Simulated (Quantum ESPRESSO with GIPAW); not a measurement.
# VCl₃O: what parts the ³⁵Cl shieldings of Cl(2) and Cl(1)

VCl₃O (space group Pnma, No. 62). The magnetic shielding tensors come from a GIPAW calculation (PBEsol, Quantum ESPRESSO), after the atoms had been relaxed in the given cell. The method adds up four parts: the currents of the core electrons, of the valence electrons as smooth waves, and two corrections for what these waves miss close to the nucleus, one diamagnetic and one paramagnetic.

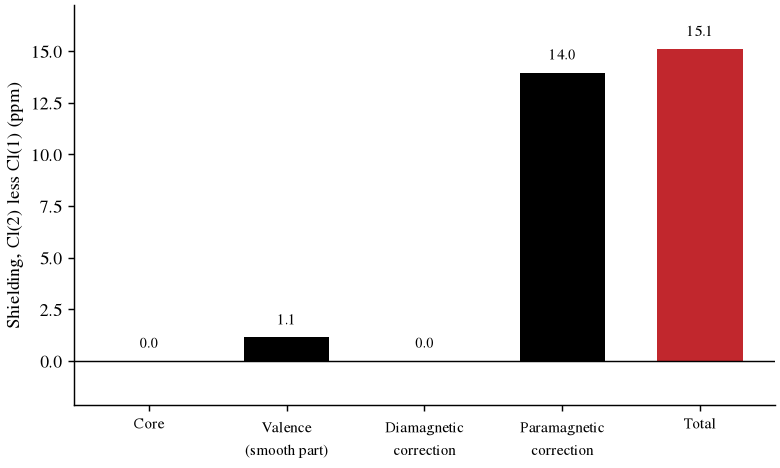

| site | neighbours | core | valence | diamagnetic corr. | paramagnetic corr. | shielding (ppm) |
| --- | --- | --- | --- | --- | --- | --- |
| Cl(1) | one V at 2.13 Å | 1049.9 | −5.2 | −8.2 | −1058.9 | −22.3 |
| Cl(2) | one V at 2.13 Å | 1049.9 | −4.0 | −8.2 | −1044.9 | −7.2 |

Cl(2) is shielded by 15.1 ppm more than Cl(1). Most of this, 14.0 ppm, comes from the paramagnetic correction. The core, though it shields strongly, is taken from the free atom and drops out of the difference. The paramagnetic part depends on how easily the field mixes filled with empty states around the atom, which is where neighbours and bonds tell.

Measured cost: 15 min on 8 MPI ranks of Arm Neoverse V2, shared host (Quantum ESPRESSO's gipaw.x, NMR shieldings, PBEsol, VCl3O, 20 atoms, k-mesh 3×2×2, cutoff 55 Ry). The earlier runs whose files it reads are not counted.

[This study's Quantum ESPRESSO runs used a patched development version (8.0dev).]
